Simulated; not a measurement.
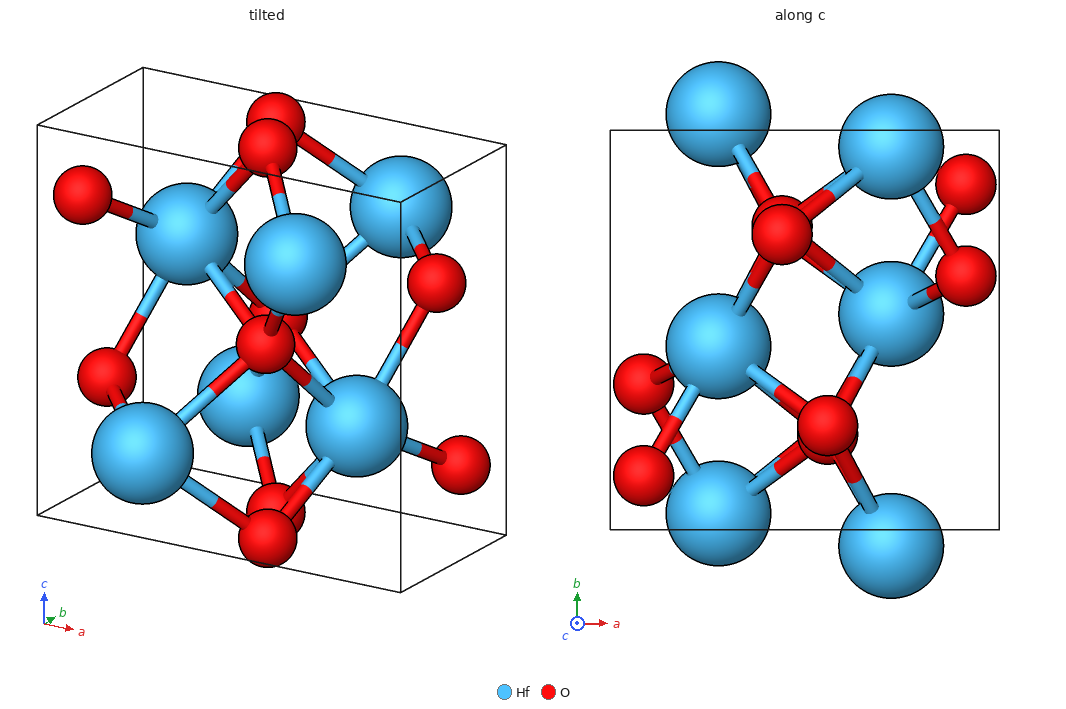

Shown here is a ball-and-stick view of the crystal, taken slightly off an axis and along the c axis. The parallelepiped is the conventional unit cell.

Edges and angles: a = 5.014 Å, b = 5.080 Å, c = 5.176 Å, α = 90.00°, β = 99.35°, γ = 90.00°.

The composition is HfO2.

What space-group symmetry does the structure have?

P2_1/c (No. 14), with Hf on 4e, O on 4e and O on 4e.

Describe the bonded network.

The bonds build a three-dimensional framework.

The starting point was a structure as deposited in the Crystallography Open Database. The cell was then strained or its atoms displaced on purpose. The atoms were relaxed in a fixed cell with DFT, PBE, plane-wave PAW, scalar-relativistic, frozen cores.

At this level of theory the cell isn't at rest (compressed, at 18 GPa), so its distances can differ from those at equilibrium, the more so the softer the solid.

Timing: the run behind this (12 atoms in its input) took 56 s on 4 threads of Intel Xeon Platinum 8375C (Ice Lake), with a peak memory of 1.2 GiB. The host was shared with other jobs. The program was a development build.
